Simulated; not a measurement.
# Strain and the band edges of CeO2

Wanted: volume and shear deformation potentials of CeO2, with elastic constants from the same runs. The cell was relaxed beforehand at this level; its volume lies 0.5 % under that of the starting entry.

Main program and level: unnamed code; DFT PBEsol, scalar-relativistic, plane waves, PAW; PAW set soft_1.

**Measured values to reproduce.**

For CeO2, cubic fluorite (NIST standard powder, 100 micrometre thin sample, 25 keV beam), “New synchrotron powder diffraction facility for long-duration experiments” (2017, pmc:5294393) gives, by synchrotron X-ray powder diffraction, refinement: lattice constant a (cubic a, average of weekly measurements over 17 weeks) 5.41168 ± 2e-05 Å [Average of repeated refinements on a certified reference powder (certified a = 5.41165 …].

For CeO2, fluorite (bulk CeO2, literature), “Strengths of covalent bonds in LnO2 determined from O K-edge XANES spectra using a Hubbard model” (2023, pmc:10646950) quotes earlier work: band gap (O 2p to Ce 4f charge-transfer optical gap, earlier measurement) 3.23 ± 0.05 eV [Literature optical onset of the O 2p to Ce 4f charge-transfer band].

Report form: the programs' logs are mostly left out.

## 1. The structure

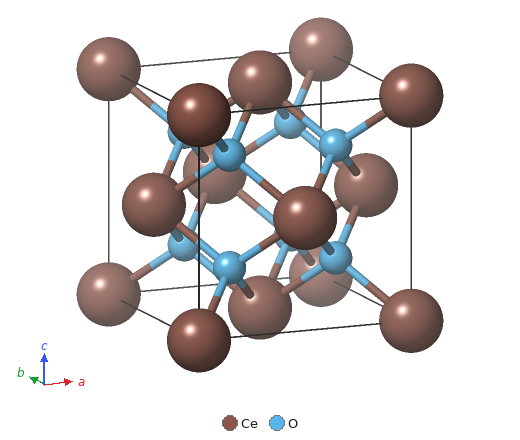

Start, viewed slightly off an axis; cerium brown, oxygen blue. This picture shows the conventional cell, with its axes. Some periodic images of atoms are drawn too.

## 2. Tighter thresholds

The runs that follow take small differences, which need a base closer to rest than an ordinary relaxation gives.

File input.yaml:

```yaml
crystal:
  lattice:
    - [0.0, 2.6992711128, 2.6992711128]
    - [2.6992711128, 0.0, 2.6992711128]
    - [2.6992711128, 2.6992711128, 0.0]
  atoms:
    - { symbol: Ce, position: [0.0, 0.0, 0.0] }
    - { symbol: O, position: [0.25, 0.25, 0.25] }
    - { symbol: O, position: [0.75, 0.75, 0.75] }
kpoints:
  mp_grid: { grid: [8, 8, 8] }
hamiltonian:
  xc: pbesol
  pseudopotentials: { kind: paw, paw: { folder: soft_1 }, xc_functional: pbe }
scf:
  occupations: { method: fixed }
output:
  forces: true
  stress: true
  eigenvalues: true
basis:
  ecutwfc: 600.0
relax:
  adjacent_minimum: "off"
  f_tol: 0.001
  max_steps: 60
  cell: { stress_tol: 0.01 }
```

Started as:

```console
dft run input.yaml --threads 8 --pin off --max-ram 16384MiB --backend cpu --events-out ev --progress --plain --runs-dir out
```

Run time: 1 s. Hardware: 8 threads of Arm Neoverse V2, shared host; peak memory 0.4 GiB; 5.4 s of CPU time.

Little changed from the start: no atom moved by 0.005 Å and no cell edge by 0.1 %.

Numbers from this step:

```yaml
free_energy: -7612.1269 eV
pressure: -0.006226 GPa
energy_per_atom: -2537.3756 eV
volume_per_atom: 13.11 Å³/atom
vbm_k: 0, 0.25, -0.25
cbm_k: 0, 0, -0.5
gap_on_the_ground_state_mesh: 1.968 eV
direct_gap_on_the_ground_state_mesh: 2.080 eV
```

## 3. Curvature at the band edges

Central differences along 13 directions give the curvature at each extremum. Two step lengths are used, which the caption names.

input.yaml, the sections that differ from step 2:

```yaml
scf:
  occupations: { method: gaussian, width: 0.01 }
  n_extra_bands: 9
output:
  eigenvalues: true
  eigenstates:
    kpoints:
      - [0.0, 0.0, -0.5]
      - [0.0, 0.003436819, -0.496563181]
      - [0.003436819, 0.0, -0.496563181]
      - [0.003436819, 0.003436819, -0.5]
      - [0.002430198, 0.002430198, -0.495139604]
      - [-0.002430198, 0.002430198, -0.5]
      - [0.002430198, 0.004860396, -0.497569802]
      - [-0.002430198, 0.0, -0.497569802]
      [... 151 more points cut here ...]
checkpoint:
  read: start.run
  write: ck
  compress: false
  write_wavefunctions: false
  write_every: 100000
# crystal, kpoints, hamiltonian, basis: as in step 2
# relax: removed
```

Run time: 1.2 s. Hardware: 8 threads; peak memory 0.39 GiB; 7.5 s of CPU time.

This step gave:

```yaml
gap: 1.957 eV
least_direct_gap_at_the_extrema: 2.052 eV
```

Principal masses from central differences at 0.008 and 0.03 1/Å; none where several bands meet, where no mass tensor could be fitted or where the gap at the point is too small for a parabola. Band extrema:

| band | point | k1 | k2 | k3 | valleys in the zone | degeneracy | E - E_VBM (eV) | direct gap there (eV) | m1 (m_e) | m2 (m_e) | m3 (m_e) | DOS mass of one valley (m_e) | conductivity mass (m_e) | non-parabolicity (1/eV) |
| --- | --- | --- | --- | --- | --- | --- | --- | --- | --- | --- | --- | --- | --- | --- |
| conduction | L | 0 | 0 | -0.5 | 4 | 1 | 1.957 | 2.786 | 1.3 | 10.6 | 10.6 | 5.28 | 3.13 | - |
| conduction | X | 0 | -0.5 | -0.5 | 3 | 1 | 1.986 | 2.649 | 2.45 | 2.45 | 8.99 | 3.78 | 3.23 | - |
| valence | Γ-K 0.72 | 0 | 0.2692 | -0.2692 | 12 | 1 | 0 | 2.052 | 1.07 | 1.27 | 1.96 | 1.39 | 1.35 | - |

The refined gap is 1.957 eV, 11 meV under the value on the ground-state mesh, which misses an extremum. Spin–orbit coupling is left out, and with these heavy atoms it can move the edges and change the masses.

## 4. Strained cell: uniform, +0.5 %

Uniform scaling of the cell gives the volume potentials and the stiffness against it.

The cell differs from the one that the last finished run ended in (a 3.817 → 3.836 Å, b 3.817 → 3.836 Å, c 3.817 → 3.836 Å).

File input.yaml:

```yaml
crystal:
  lattice:
    - [0.0, 2.7127674684, 2.7127674684]
    - [2.7127674684, 0.0, 2.7127674684]
    - [2.7127674684, 2.7127674684, 0.0]
  atoms:
    - { symbol: Ce, position: [0.0, 0.0, 0.0] }
    - { symbol: O, position: [0.25, 0.25, 0.25] }
    - { symbol: O, position: [0.75, 0.75, 0.75] }
kpoints:
  mp_grid: { grid: [6, 6, 6] }
hamiltonian:
  xc: pbesol
  pseudopotentials: { kind: paw, paw: { folder: soft_1 }, xc_functional: pbe }
scf:
  occupations: { method: gaussian, width: 0.01 }
  n_extra_bands: 6
output:
  forces: true
  stress: true
  eigenvalues: true
  eigenstates:
    kpoints:
      - [0.0, 0.5, 0.0]
      - [0.5, 0.0, 0.0]
      - [0.0, 0.0, 0.5]
      - [0.5, 0.5, 0.5]
      - [0.0, 0.5, 0.5]
      - [0.5, 0.0, 0.5]
      - [0.5, 0.5, 0.0]
      - [0.0, -0.26915498, 0.26915498]
      - [-0.26915498, 0.0, 0.26915498]
      - [-0.26915498, 0.26915498, 0.0]
      - [-0.26915498, 0.46169004, -0.26915498]
      - [-0.26915498, -0.26915498, 0.46169004]
      - [0.46169004, -0.26915498, -0.26915498]
  write_potential: true
  volumetric_format: npy
basis:
  ecutwfc: 600.0
```

Elapsed: 0.62 s, on 8 threads; peak memory 0.37 GiB; 2.9 s of CPU time.

From the run's Fermi level; bands 1 to 12 are filled. Levels at the listed points:

| k1 | k2 | k3 | band 10 (eV) | band 11 (eV) | band 12 (eV) | band 13 (eV) | band 14 (eV) | band 15 (eV) |
| --- | --- | --- | --- | --- | --- | --- | --- | --- |
| 0 | 0.5 | 0 | -2.14 | -1.711 | -1.711 | 1.02 | 1.203 | 1.203 |
| 0.5 | 0 | 0 | -2.14 | -1.711 | -1.711 | 1.02 | 1.203 | 1.203 |
| 0 | 0 | 0.5 | -2.14 | -1.711 | -1.711 | 1.02 | 1.203 | 1.203 |
| 0.5 | 0.5 | 0.5 | -2.14 | -1.711 | -1.711 | 1.02 | 1.203 | 1.203 |
| 0 | 0.5 | 0.5 | -1.703 | -1.703 | -1.528 | 1.048 | 1.164 | 1.164 |
| 0.5 | 0 | 0.5 | -1.703 | -1.703 | -1.528 | 1.048 | 1.164 | 1.164 |
| 0.5 | 0.5 | 0 | -1.703 | -1.703 | -1.528 | 1.048 | 1.164 | 1.164 |
| 0 | -0.2692 | 0.2692 | -2.246 | -2.217 | -0.8952 | 1.111 | 1.255 | 1.351 |
| -0.2692 | 0 | 0.2692 | -2.246 | -2.217 | -0.8952 | 1.111 | 1.255 | 1.351 |
| -0.2692 | 0.2692 | 0 | -2.246 | -2.217 | -0.8952 | 1.111 | 1.255 | 1.351 |
| -0.2692 | 0.4617 | -0.2692 | -2.246 | -2.217 | -0.8952 | 1.111 | 1.255 | 1.351 |
| -0.2692 | -0.2692 | 0.4617 | -2.246 | -2.217 | -0.8952 | 1.111 | 1.255 | 1.351 |
| 0.4617 | -0.2692 | -0.2692 | -2.246 | -2.217 | -0.8952 | 1.111 | 1.255 | 1.351 |

The pressure is -2.78 GPa.

The run ends at a pressure of -2.78 GPa.

## 5. Strained cell: uniform, -0.5 %

The opposite sign, so that central differences cancel the even orders.

The cell differs from the one that the last finished run ended in (a 3.836 → 3.798 Å, b 3.836 → 3.798 Å, c 3.836 → 3.798 Å).

input.yaml: that of step 4 with these lines changed.

```diff
@@ -2,5 +2,5 @@
   lattice:
-    - [0.0, 2.7127674684, 2.7127674684]
-    - [2.7127674684, 0.0, 2.7127674684]
-    - [2.7127674684, 2.7127674684, 0.0]
+    - [0.0, 2.6857747572, 2.6857747572]
+    - [2.6857747572, 0.0, 2.6857747572]
+    - [2.6857747572, 2.6857747572, 0.0]
   atoms:
```

Wall time 0.58 s (8 threads); peak memory 0.36 GiB; 2.6 s of CPU time.

From the run's Fermi level; bands 1 to 12 are filled. Levels at the listed points:

| k1 | k2 | k3 | band 10 (eV) | band 11 (eV) | band 12 (eV) | band 13 (eV) | band 14 (eV) | band 15 (eV) |
| --- | --- | --- | --- | --- | --- | --- | --- | --- |
| 0 | 0.5 | 0 | -2.219 | -1.776 | -1.776 | 1.066 | 1.268 | 1.268 |
| 0.5 | 0 | 0 | -2.219 | -1.776 | -1.776 | 1.066 | 1.268 | 1.268 |
| 0 | 0 | 0.5 | -2.219 | -1.776 | -1.776 | 1.066 | 1.268 | 1.268 |
| 0.5 | 0.5 | 0.5 | -2.219 | -1.776 | -1.776 | 1.066 | 1.268 | 1.268 |
| 0 | 0.5 | 0.5 | -1.815 | -1.815 | -1.628 | 1.097 | 1.226 | 1.226 |
| 0.5 | 0 | 0.5 | -1.815 | -1.815 | -1.628 | 1.097 | 1.226 | 1.226 |
| 0.5 | 0.5 | 0 | -1.815 | -1.815 | -1.628 | 1.097 | 1.226 | 1.226 |
| 0 | -0.2692 | 0.2692 | -2.336 | -2.334 | -0.9333 | 1.164 | 1.323 | 1.422 |
| -0.2692 | 0 | 0.2692 | -2.336 | -2.334 | -0.9333 | 1.164 | 1.323 | 1.422 |
| -0.2692 | 0.2692 | 0 | -2.336 | -2.334 | -0.9333 | 1.164 | 1.323 | 1.422 |
| -0.2692 | 0.4617 | -0.2692 | -2.336 | -2.334 | -0.9333 | 1.164 | 1.323 | 1.422 |
| -0.2692 | -0.2692 | 0.4617 | -2.336 | -2.334 | -0.9333 | 1.164 | 1.323 | 1.422 |
| 0.4617 | -0.2692 | -0.2692 | -2.336 | -2.334 | -0.9333 | 1.164 | 1.323 | 1.422 |

The pressure is 2.97 GPa.

The run ends at a pressure of 2.97 GPa.

## 6. Strained cell: along z, +0.5 %

A stretch along z lowers the symmetry: it can split degenerate edges and shift valleys on the z axis against those on x and y.

The cell differs from the one that the last finished run ended in (a 3.798 → 3.827 Å, b 3.798 → 3.827 Å, c 3.798 → 3.817 Å).

input.yaml: that of step 5 with these lines changed.

```diff
@@ -2,5 +2,5 @@
   lattice:
-    - [0.0, 2.6857747572, 2.6857747572]
-    - [2.6857747572, 0.0, 2.6857747572]
-    - [2.6857747572, 2.6857747572, 0.0]
+    - [0.0, 2.6992711128, 2.7127674684]
+    - [2.6992711128, 0.0, 2.7127674684]
+    - [2.6992711128, 2.6992711128, 0.0]
   atoms:
```

Elapsed: 0.73 s, on 8 threads; peak memory 0.39 GiB.

From the run's Fermi level; bands 1 to 12 are filled. Levels at the listed points:

| k1 | k2 | k3 | band 10 (eV) | band 11 (eV) | band 12 (eV) | band 13 (eV) | band 14 (eV) | band 15 (eV) |
| --- | --- | --- | --- | --- | --- | --- | --- | --- |
| 0 | 0.5 | 0 | -2.173 | -1.747 | -1.731 | 1.028 | 1.216 | 1.22 |
| 0.5 | 0 | 0 | -2.173 | -1.747 | -1.731 | 1.028 | 1.216 | 1.22 |
| 0 | 0 | 0.5 | -2.173 | -1.747 | -1.731 | 1.028 | 1.216 | 1.22 |
| 0.5 | 0.5 | 0.5 | -2.173 | -1.747 | -1.731 | 1.028 | 1.216 | 1.22 |
| 0 | 0.5 | 0.5 | -1.788 | -1.718 | -1.553 | 1.056 | 1.177 | 1.179 |
| 0.5 | 0 | 0.5 | -1.788 | -1.718 | -1.553 | 1.056 | 1.177 | 1.179 |
| 0.5 | 0.5 | 0 | -1.734 | -1.734 | -1.596 | 1.06 | 1.177 | 1.177 |
| 0 | -0.2692 | 0.2692 | -2.281 | -2.252 | -0.9114 | 1.122 | 1.27 | 1.367 |
| -0.2692 | 0 | 0.2692 | -2.281 | -2.252 | -0.9114 | 1.122 | 1.27 | 1.367 |
| -0.2692 | 0.2692 | 0 | -2.284 | -2.283 | -0.9205 | 1.121 | 1.272 | 1.368 |
| -0.2692 | 0.4617 | -0.2692 | -2.281 | -2.252 | -0.9114 | 1.122 | 1.27 | 1.367 |
| -0.2692 | -0.2692 | 0.4617 | -2.284 | -2.283 | -0.9205 | 1.121 | 1.272 | 1.368 |
| 0.4617 | -0.2692 | -0.2692 | -2.281 | -2.252 | -0.9114 | 1.122 | 1.27 | 1.367 |

At this level the gap is 2.06 eV on the k-mesh of the self-consistent run, which can miss the band edges.

## 7. Strained cell: along z, -0.5 %

The cell differs from the one that the last finished run ended in (a 3.827 → 3.808 Å, b 3.827 → 3.808 Å, γ 59.8 → 60.2°).

input.yaml: that of step 6 with these lines changed.

```diff
@@ -2,4 +2,4 @@
   lattice:
-    - [0.0, 2.6992711128, 2.7127674684]
-    - [2.6992711128, 0.0, 2.7127674684]
+    - [0.0, 2.6992711128, 2.6857747572]
+    - [2.6992711128, 0.0, 2.6857747572]
     - [2.6992711128, 2.6992711128, 0.0]
```

It took 0.73 s on 8 threads; peak memory 0.39 GiB; 3.8 s of CPU time.

From the run's Fermi level; bands 1 to 12 are filled. Levels at the listed points:

| k1 | k2 | k3 | band 10 (eV) | band 11 (eV) | band 12 (eV) | band 13 (eV) | band 14 (eV) | band 15 (eV) |
| --- | --- | --- | --- | --- | --- | --- | --- | --- |
| 0 | 0.5 | 0 | -2.198 | -1.768 | -1.751 | 1.045 | 1.238 | 1.242 |
| 0.5 | 0 | 0 | -2.198 | -1.768 | -1.751 | 1.045 | 1.238 | 1.242 |
| 0 | 0 | 0.5 | -2.198 | -1.768 | -1.751 | 1.045 | 1.238 | 1.242 |
| 0.5 | 0.5 | 0.5 | -2.198 | -1.768 | -1.751 | 1.045 | 1.238 | 1.242 |
| 0 | 0.5 | 0.5 | -1.812 | -1.74 | -1.614 | 1.076 | 1.198 | 1.2 |
| 0.5 | 0 | 0.5 | -1.812 | -1.74 | -1.614 | 1.076 | 1.198 | 1.2 |
| 0.5 | 0.5 | 0 | -1.795 | -1.795 | -1.57 | 1.072 | 1.2 | 1.2 |
| 0 | -0.2692 | 0.2692 | -2.312 | -2.31 | -0.9292 | 1.14 | 1.295 | 1.392 |
| -0.2692 | 0 | 0.2692 | -2.312 | -2.31 | -0.9292 | 1.14 | 1.295 | 1.392 |
| -0.2692 | 0.2692 | 0 | -2.308 | -2.279 | -0.9198 | 1.141 | 1.293 | 1.391 |
| -0.2692 | 0.4617 | -0.2692 | -2.312 | -2.31 | -0.9292 | 1.14 | 1.295 | 1.392 |
| -0.2692 | -0.2692 | 0.4617 | -2.308 | -2.279 | -0.9198 | 1.141 | 1.293 | 1.391 |
| 0.4617 | -0.2692 | -0.2692 | -2.312 | -2.31 | -0.9292 | 1.14 | 1.295 | 1.392 |

The run ends at a pressure of 0.97 GPa.

## 8. Strained cell: shear along [111], +0.5 %

A shear along [111] gives the trigonal potential and C44. The ions follow it, since the sublattices can shift against each other.

The cell differs from the one that the last finished run ended in (a 3.808 → 3.837 Å, b 3.808 → 3.837 Å, c 3.817 → 3.837 Å, α 59.9 → 59.3°, β 59.9 → 59.3°, γ 60.2 → 59.3°).

input.yaml: that of step 7 with these lines changed.

```diff
@@ -2,5 +2,5 @@
   lattice:
-    - [0.0, 2.6992711128, 2.6857747572]
-    - [2.6992711128, 0.0, 2.6857747572]
-    - [2.6992711128, 2.6992711128, 0.0]
+    - [0.0269927111, 2.7127674684, 2.7127674684]
+    - [2.7127674684, 0.0269927111, 2.7127674684]
+    - [2.7127674684, 2.7127674684, 0.0269927111]
   atoms:
@@ -40 +40,5 @@
   ecutwfc: 600.0
+relax:
+  adjacent_minimum: "off"
+  f_tol: 0.002
+  max_steps: 30
```

Elapsed: 1.4 s, on 8 threads; peak memory 0.41 GiB; 8.2 s of CPU time.

From the run's Fermi level; bands 1 to 12 are filled. Levels at the listed points:

| k1 | k2 | k3 | band 10 (eV) | band 11 (eV) | band 12 (eV) | band 13 (eV) | band 14 (eV) | band 15 (eV) |
| --- | --- | --- | --- | --- | --- | --- | --- | --- |
| 0 | 0.5 | 0 | -2.186 | -1.775 | -1.696 | 1.046 | 1.237 | 1.239 |
| 0.5 | 0 | 0 | -2.186 | -1.775 | -1.696 | 1.046 | 1.237 | 1.239 |
| 0 | 0 | 0.5 | -2.186 | -1.775 | -1.696 | 1.046 | 1.237 | 1.239 |
| 0.5 | 0.5 | 0.5 | -2.168 | -1.766 | -1.766 | 1.036 | 1.231 | 1.231 |
| 0 | 0.5 | 0.5 | -1.806 | -1.715 | -1.576 | 1.073 | 1.193 | 1.198 |
| 0.5 | 0 | 0.5 | -1.806 | -1.715 | -1.576 | 1.073 | 1.193 | 1.198 |
| 0.5 | 0.5 | 0 | -1.806 | -1.715 | -1.576 | 1.073 | 1.193 | 1.198 |
| 0 | -0.2692 | 0.2692 | -2.312 | -2.258 | -0.9142 | 1.142 | 1.288 | 1.391 |
| -0.2692 | 0 | 0.2692 | -2.312 | -2.258 | -0.9142 | 1.142 | 1.288 | 1.391 |
| -0.2692 | 0.2692 | 0 | -2.312 | -2.258 | -0.9142 | 1.142 | 1.288 | 1.391 |
| -0.2692 | 0.4617 | -0.2692 | -2.293 | -2.268 | -0.9174 | 1.135 | 1.29 | 1.382 |
| -0.2692 | -0.2692 | 0.4617 | -2.293 | -2.268 | -0.9174 | 1.135 | 1.29 | 1.382 |
| 0.4617 | -0.2692 | -0.2692 | -2.293 | -2.268 | -0.9174 | 1.135 | 1.29 | 1.382 |

(Part 1 of 2 ends here.)

[Launcher and loader lines and one remark on files are left out of these logs.]

[Logs are printed without paths, hosts, clocks, repeated set-up lines and the standing remarks that a program may print on its own settings, such as how far it seeks lower states.]

[Hosts, paths, dates, database ids (printed as entryN), source tags and the programs' standing remarks are cut or masked in the printed files.]
